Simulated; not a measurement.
**Single-point calculation, with input and output: H3SO (charge +1)**

- system: H3SO, charge +1
- method: RKS r2SCAN-D4/def2-TZVPP

The geometry comes from this level: PBE0-D4/def2-TZVP.

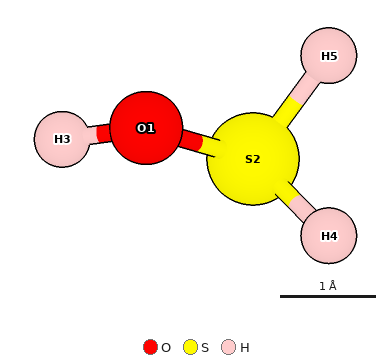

**Figure 1.** The input geometry (ball-and-stick view, seen at an oblique angle; atoms are numbered from 1 in the order of the input). Bond lengths as drawn: H–O 0.97 Å, H–S 1.36 Å and O–S 1.58 Å.

The input:
```yaml
crystal:
  periodic: [false, false, false]
  atoms:
    - {symbol: O, position_ang: [0.418631, -0.830529, 0.339875]}
    - {symbol: S, position_ang: [-0.456567, 0.441220, -0.013247]}
    - {symbol: H, position_ang: [-0.006641, -1.351087, 1.044169]}
    - {symbol: H, position_ang: [-0.466066, 0.344331, -1.368929]}
    - {symbol: H, position_ang: [0.510642, 1.396064, -0.001868]}
basis:
  gaussian: {orbitals: def2-TZVPP}
total_charge: 1
hamiltonian: {xc: r2scan, dispersion: d4}
```

Machine: 2 threads of AMD EPYC, 180 GiB of memory available, shared host.

Command:
```bash
dft run in.yaml --threads 2 --pin off --events-out ev --progress --plain --max-ram 4352MiB
```

Output:
```
Functional definition: r2SCAN
  name "r2SCAN"
  cite "Furness, Kaplan, Ning, Perdew & Sun, J. Phys. Chem. Lett. 11, 8208 (2020) doi:10.1021/acs.jpclett.0c02405"
  cite "Furness, Kaplan, Ning, Perdew & Sun, J. Phys. Chem. Lett. 11, 9248 (2020) doi:10.1021/acs.jpclett.0c03077"
  parent r2scan
  parameter k0 = 0.174
  parameter k1 = 0.065
  parameter a1 = 4.9479
  exchange = r2scan_x(k0 = k0, k1 = k1, a1 = a1)
  correlation = r2scan_c
612 factors; their error is unknown
mean field evaluation 1: about -12908.8306 eV, gradient 8.9e1 eV
mean field evaluation 2: about -12800.1280 eV, gradient 2.0e2 eV
mean field evaluation 4: about -12921.3048 eV, gradient 1.3e1 eV
mean field evaluation 8: about -12921.6485 eV, gradient 2.1e-1 eV
mean field evaluation 16: about -12921.6415 eV, gradient 3.6e-5 eV
mean field -12921.64145721 eV, -474.8615649493 hartree, gradient 3.6e-5 eV, S^2 0.000000; 0 other end points of the search recorded, 0 dependent functions left out
reference -12921.64146455 eV, -474.8615652191 hartree; 13, 13 occupied and 102, 102 virtual orbitals, 612 factors
Total energy: -12921.64982575 eV, -474.8618724876 hartree
```

Results in brief:

| quantity | value |
| --- | --- |
| outcome | converged |
| total energy | −12921.6498 eV |
| mean-field energy | −12921.6415 eV |
| dispersion energy | −0.0084 eV |
| SCF solution under orbital rotations | stable |
| wall time | 2.8 s (CPU time 4.8 s) |
| peak memory | 0.13 GiB |
